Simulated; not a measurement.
# Phonon branches of BP

BP (space group F4̄3m, No. 216), a = 4.487 Å. Frequencies computed with LDA by density-functional perturbation theory on 4 × 4 × 4 wavevectors (a plane-wave cutoff of 925 eV and 12 × 12 × 12 k-points), at the computed lattice constants. Acoustic and optical branches have colours of their own. The density of states is smoothed a little.

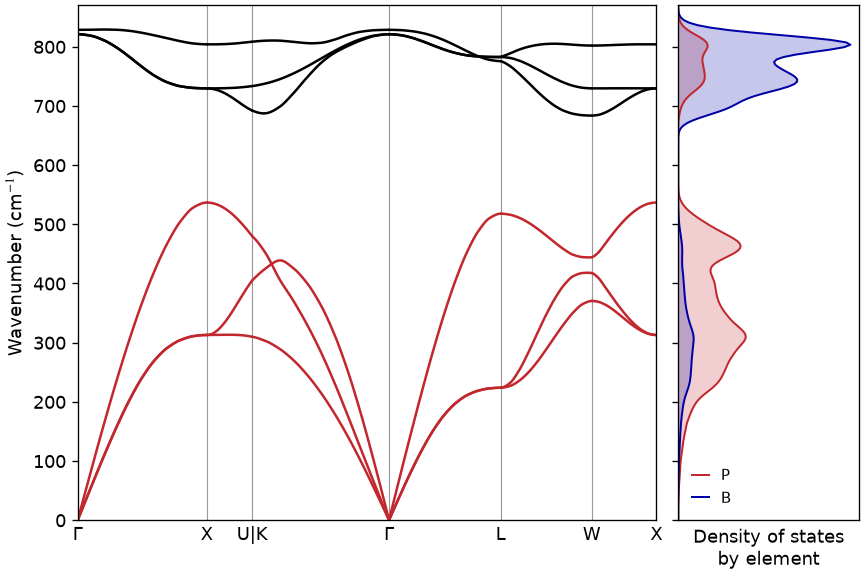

With two atoms in the primitive cell there are six branches, three of them acoustic. A gap from 537 to 684 cm⁻¹ parts the acoustic from the optical branches. Under the gap P carries about 85 % of the kinetic energy, over it B carries about 85 %. The density of states peaks near 803 cm⁻¹; half of all modes lie below 537 cm⁻¹. The slopes of the acoustic branches next to Γ give speeds of sound towards X of 7.3 km/s for the two transverse waves and 10.9 km/s for the longitudinal one. At 300 K the thermal energy kT corresponds to 209 cm⁻¹; the harmonic heat capacity then reaches 58 % of the classical 3R per mole of atoms. The zero-point energy comes to 103 meV per atom.

Run time: 1.9 min on 4 threads of Arm Neoverse V2, shared host (DFPT phonons, LDA, BP, 2 atoms, k-mesh 12×12×12, cutoff 925.2 eV, q-mesh 4×4×4).
